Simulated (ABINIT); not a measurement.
# NaH (Fm-3m): G0W0 in ABINIT against the bands in the self-energy

How does the gap of NaH (Fm-3m) converge in the bands in the self-energy?

Method: PBE and many-body steps on it, plane waves, in ABINIT 10.8.3.

### Step 1. Starting point

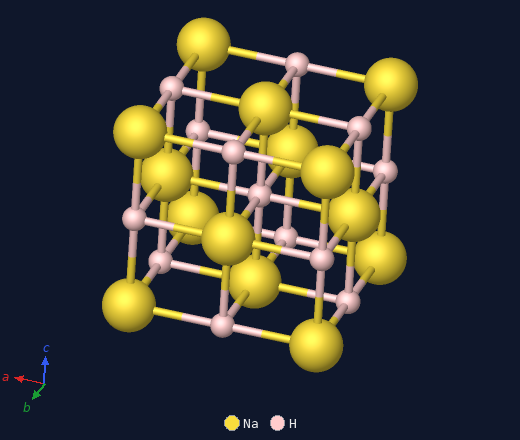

The cell as given, from a free direction (sodium yellow, hydrogen pink). This picture shows the conventional cell, with its axes. Some periodic images of atoms are drawn too.

Coordinates:

```cif
data_structure
_symmetry_space_group_name_H-M 'P 1'
_symmetry_Int_Tables_number 1
_cell_length_a 3.3749
_cell_length_b 3.3749
_cell_length_c 3.3749
_cell_angle_alpha 60.000
_cell_angle_beta 60.000
_cell_angle_gamma 60.000
_cell_volume 27.18
loop_
_atom_site_label
_atom_site_type_symbol
_atom_site_fract_x
_atom_site_fract_y
_atom_site_fract_z
_atom_site_occupancy
Na1 Na 0.00000 0.00000 0.00000 1
H2 H 0.50000 0.50000 0.50000 1
```

The cell and positions are those that the Materials Project relaxed with its own functionals (PBE, PBE+U or r2SCAN), kept fixed.

### Step 2. Screening, 4×4×4 mesh, 86 bands, screening to 217.7 eV

This step: ABINIT 10.8.3; RPA screening on PBE, plane waves, norm-conserving pseudopotentials.

The RPA dielectric matrix is built and inverted for each q.

Contents of run.abi:

```
acell 3*1.0 Angstrom
rprim 
  -0.000000000000 2.386421665200 2.386421665200
  2.386421665200 -0.000000000000 2.386421665200
  2.386421665200 2.386421665200 -0.000000000000
ntypat 2
znucl 11 1
natom 2
typat 1 2
xred 
  0.000000000000 0.000000000000 0.000000000000
  0.500000000000 0.500000000000 0.500000000000
pp_dirpath "pseudos"
pseudos "Na.upf, H.upf"
ecut 38
ngkpt 4 4 4
nshiftk 1
shiftk 0 0 0
kptopt 1
chksymbreak 0
istwfk *1
occopt 1
irdwfk 1
optdriver 3
nband 86
ecuteps 8
inclvkb 2
awtr 1
symchi 1
indata_prefix "in"
outdata_prefix "out"
tmpdata_prefix "tmp"
```

The run is started by

```console
$ OMP_NUM_THREADS=1 mpirun -n 4 abinit run.abi > log
```

The program printed:

```text
.Version 10.8.3 of ABINIT. v10.8.2 released Aug 2026.

 Symmetries : space group Fm -3 m (#225); Bravais cF (face-center cubic)
[... echo of the input left out ...]
== DATASET  1 ==================================================================
-   mpi_nproc: 4, omp_nthreads: 1 (-1 if OMP is not activated)

--- !DatasetInfo
iteration_state: {dtset: 1, }
dimensions: {natom: 2, nkpt: 8, mband: 86, nsppol: 1, nspinor: 1, nspden: 1, mpw: 2085, }
cutoff_energies: {ecut:  38.0, pawecutdg:  -1.0, }
electrons: {nelect:   1.00000000E+01, charge:   0.00000000E+00, occopt:   1.00000000E+00, tsmear:   1.00000000E-02, }

 SCREENING: Calculation of the susceptibility and dielectric matrices

 Based on a program developped by R.W. Godby, V. Olevano, G. Onida, and L. Reining.
 Incorporated in ABINIT by V. Olevano, G.-M. Rignanese, and M. Torrent.
.Using double precision arithmetic ; gwpc =  8

[... cell and pseudopotentials left out ...]
--------------------------------------------------------------------------------

 ==== K-mesh for the wavefunctions ====
 Number of points in the irreducible wedge :     8
[... list of points left out ...]
 Together with 48 symmetry operations and time-reversal symmetry
 yields    64 points in the full Brillouin Zone.

 ==== Q-mesh for the screening function ====
 Number of points in the irreducible wedge :     8
[... list of points left out ...]
 Together with 48 symmetry operations and time-reversal symmetry
 yields    64 points in the full Brillouin Zone.

 setmesh: FFT mesh size selected  =    25x   25x   25
          total number of points  =        15625

 vcoul_init : cutoff-mode = AUXILIARY_FUNCTION
 q-points for optical limit:   1
     1)      0.000010    0.000020    0.000030

- screening: taking advantage of time-reversal symmetry
- Maximum band index for partially occupied states nbvw = 5
- Remaining bands to be divided among processors   nbcw = 81
- Number of bands treated by each node ~20

 Number of electrons calculated from density =   10.0000; Expected =   10.0000
 average of density, n =  0.054517
 r_s =    1.6360
 omega_plasma =   22.5228 [eV]

 calculating chi0 at frequencies [eV] :
  1    0.000000E+00    0.000000E+00
  2    0.000000E+00    2.252276E+01

--------------------------------------------------------------------------------
  q-point number  1        q = ( 0.000000, 0.000000, 0.000000) [r.l.u.]
--------------------------------------------------------------------------------
[... chi0 elements left out ...]
 For q-point:  0.000010 0.000020 0.000030
  dielectric constant =   2.8923
  dielectric constant without local fields =   3.2005

  Average fulfillment of the sum rule on Im[epsilon] for q-point    1 :     64.36  [%]
[... wings left out ...]
  q-point number  2        q = ( 0.250000, 0.000000, 0.000000) [r.l.u.]
--------------------------------------------------------------------------------
[... chi0 elements left out ...]
  Average fulfillment of the sum rule on Im[epsilon] for q-point    2 :     75.24  [%]

 [... 6 further q-points ...]
```

The job ended after 7.4 s (4 MPI ranks of Arm Neoverse V1, shared host; peak memory 0.5 GiB; 29 s of CPU time).

This step gave:

| Property | Result |
| --- | --- |
| ε∞ with local fields, on this mesh, along the program's q direction | 2.892 |
| the same without local fields | 3.200 |
| plasma frequency | 22.52 eV |
| plane waves in the screening matrix | 181 |

Local fields lower ε∞ by 10 %. On a Γ-centred mesh this coarse the value itself is usually too large, while a short band sum pulls it down.

### Step 3. 13 bands

This step: G0W0 on PBE, plane waves, norm-conserving pseudopotentials.

run.abi: that of step 2 with these lines changed.

```diff
@@ -23,8 +23,19 @@
 irdwfk 1
-optdriver 3
-nband 86
+optdriver 4
+nband 13
+gwcalctyp 0
+ecutsigx 38
+symsigma 1
+nkptgw 3
+kptgw 
+  -0.2500000000 0.5000000000 0.2500000000
+  0.5000000000 0.0000000000 0.0000000000
+  0.0000000000 0.0000000000 0.0000000000
+bdgw 
+  4 7
+  3 7
+  2 9
 ecuteps 8
-inclvkb 2
-awtr 1
-symchi 1
+irdscr 1
+ppmodel 1
 indata_prefix "in"
```

The program printed:

```text
.Version 10.8.3 of ABINIT. v10.8.2 released Aug 2026.

 Symmetries : space group Fm -3 m (#225); Bravais cF (face-center cubic)
[... echo of the input left out ...]
== DATASET  1 ==================================================================
-   mpi_nproc: 4, omp_nthreads: 1 (-1 if OMP is not activated)

--- !DatasetInfo
iteration_state: {dtset: 1, }
dimensions: {natom: 2, nkpt: 8, mband: 13, nsppol: 1, nspinor: 1, nspden: 1, mpw: 2085, }
cutoff_energies: {ecut:  38.0, pawecutdg:  -1.0, }
electrons: {nelect:   1.00000000E+01, charge:   0.00000000E+00, occopt:   1.00000000E+00, tsmear:   1.00000000E-02, }

 SIGMA: Calculation of the GW corrections

 Based on a program developped by R.W. Godby, V. Olevano, G. Onida, and L. Reining.
 Incorporated in ABINIT by V. Olevano, G.-M. Rignanese, and M. Torrent.
.Using double precision arithmetic ; gwpc =  8

[... cell and pseudopotentials left out ...]
--------------------------------------------------------------------------------

 ==== K-mesh for the wavefunctions ====
 Number of points in the irreducible wedge :     8
[... list of points left out ...]
 Together with 48 symmetry operations and time-reversal symmetry
 yields    64 points in the full Brillouin Zone.

 ==== Q-mesh for screening function ====
 Number of points in the irreducible wedge :     8
[... list of points left out ...]
 Together with 48 symmetry operations and time-reversal symmetry
 yields    64 points in the full Brillouin Zone.

 vcoul_init : cutoff-mode = AUXILIARY_FUNCTION
 q-points for optical limit:   1
     1)      0.000010    0.000020    0.000030
 setmesh: FFT mesh size selected  =    36x   36x   36
          total number of points  =        46656

 Number of electrons calculated from density =   10.0000; Expected =   10.0000
 average of density, n =  0.054517
 r_s =    1.6360
 omega_plasma =   22.5228 [eV]

 === KS Band Gaps ===
  >>>> For spin  1
   Minimum direct gap =   4.7080 [eV], located at k-point      :   0.5000  0.0000  0.0000
   Fundamental gap    =   3.8291 [eV], Top of valence bands at :  -0.2500  0.5000  0.2500
                                       Bottom of conduction at :   0.5000  0.0000  0.0000
 SIGMA fundamental parameters:
 PLASMON POLE MODEL  1
 number of plane-waves for SigmaX                 2085
 number of plane-waves for SigmaC and W            181
 number of plane-waves for wavefunctions          2085
 number of bands                                    13
 number of independent spin polarizations            1
 number of spinorial components                      1
 number of k-points in IBZ                           8
 number of q-points in IBZ                           8
 number of symmetry operations                      48
 number of k-points in BZ                           64
 number of q-points in BZ                           64
 number of frequencies for dSigma/dE                 9
 frequency step for dSigma/dE [eV]                0.25
 number of omega for Sigma on real axis              0
 max omega for Sigma on real axis  [eV]           0.00
 zcut for avoiding poles [eV]                     0.10

 EPSILON^-1 parameters (SCR file):
 dimension of the eps^-1 matrix on file            181
 dimension of the eps^-1 matrix used               181
 number of plane-waves for wavefunctions          2085
 number of bands                                    86
 number of q-points in IBZ                           8
 number of frequencies                               2
 number of real frequencies                          1
 number of imag frequencies                          1

 matrix elements of self-energy operator (all in [eV])

 Perturbative Calculation

--- !SelfEnergy_ee
iteration_state: {dtset: 1, }
kpoint     : [  -0.250,    0.500,    0.250, ]
spin       : 1
KS_gap     :    6.132
QP_gap     :    8.306
Delta_QP_KS:    2.173
data: !SigmaeeData |
     Band     E0 <VxcDFT>   SigX SigC(E0)      Z dSigC/dE  Sig(E)    E-E0       E
        4 -22.617 -29.035 -40.946   6.349   0.873  -0.145 -33.891  -4.856 -27.473
        5  -0.504 -10.693 -14.267   2.194   0.769  -0.301 -11.754  -1.061  -1.565
        6   5.628  -7.523  -3.223  -2.955   0.827  -0.209  -6.410   1.112   6.741
        7   5.628  -7.523  -3.223  -2.955   0.827  -0.209  -6.410   1.112   6.741

--- !SelfEnergy_ee
iteration_state: {dtset: 1, }
kpoint     : [   0.500,    0.000,    0.000, ]
spin       : 1
KS_gap     :    4.708
QP_gap     :    6.859
Delta_QP_KS:    2.151
data: !SigmaeeData |
     Band     E0 <VxcDFT>   SigX SigC(E0)      Z dSigC/dE  Sig(E)    E-E0       E
        3 -22.592 -29.105 -41.016   6.357   0.859  -0.164 -33.878  -4.774 -27.365
        4 -22.592 -29.105 -41.016   6.357   0.859  -0.164 -33.878  -4.774 -27.365
[...]
--- !SelfEnergy_ee
iteration_state: {dtset: 1, }
kpoint     : [   0.000,    0.000,    0.000, ]
spin       : 1
KS_gap     :   14.468
QP_gap     :   17.508
Delta_QP_KS:    3.041
data: !SigmaeeData |
     Band     E0 <VxcDFT>   SigX SigC(E0)      Z dSigC/dE  Sig(E)    E-E0       E
[...]
7  15.444  -6.474  -1.257  -3.547   0.719  -0.392  -5.274   1.200  16.644
        8  15.444  -6.474  -1.257  -3.547   0.719  -0.392  -5.274   1.200  16.644
        9  15.444  -6.474  -1.257  -3.547   0.719  -0.392  -5.274   1.200  16.644

== END DATASET(S) ==============================================================
================================================================================

 -outvars: echo values of variables after computation  --------
           etotal      0.0000000000E+00
            nband          13
             nkpt           8
          spgroup         225
 [... the other variables as echoed above ...]

 Calculation completed.
```

The job ended after 3.5 s (4 MPI ranks; peak memory 0.48 GiB; 14 s of CPU time).

This step gave:

```yaml
g0w0_gap_on_the_points_computed: 5.856 eV
starting_gap_on_the_mesh: 3.829 eV
k_of_the_valence_top: -0.25, 0.5, 0.25
k_of_the_conduction_bottom: 0.5, 0, 0
z_at_the_valence_top: 0.769
z_at_the_conduction_bottom: 0.835
least_direct_g0w0_gap_on_the_computed_points: 6.859 eV
```

(Part 1 of 2 ends here.)

[Paths, hosts, dates, memory and timing lines, banners, echoed tables and standing remarks are left out of the program output.]

[Logs are printed without paths, hosts, clocks, repeated set-up lines and the standing remarks that a program may print on its own settings, such as how far it seeks lower states.]

[Runs of the session that timed out or met a known fault of the program may be left out.]

[Hosts, paths, dates, database ids (printed as entryN), source tags and the programs' standing remarks are cut or masked in the printed files.]

[G0W0 gaps are taken among the corrected bands and points alone; a level outside them can change the order at an edge.]

[Where the unnamed code stands beside ABINIT at settings called matched, ABINIT's density can come from a denser mesh and the files from another edition; pairs whose starting gaps differed by over 0.03 eV were left out, so agreement reads better than it is.]
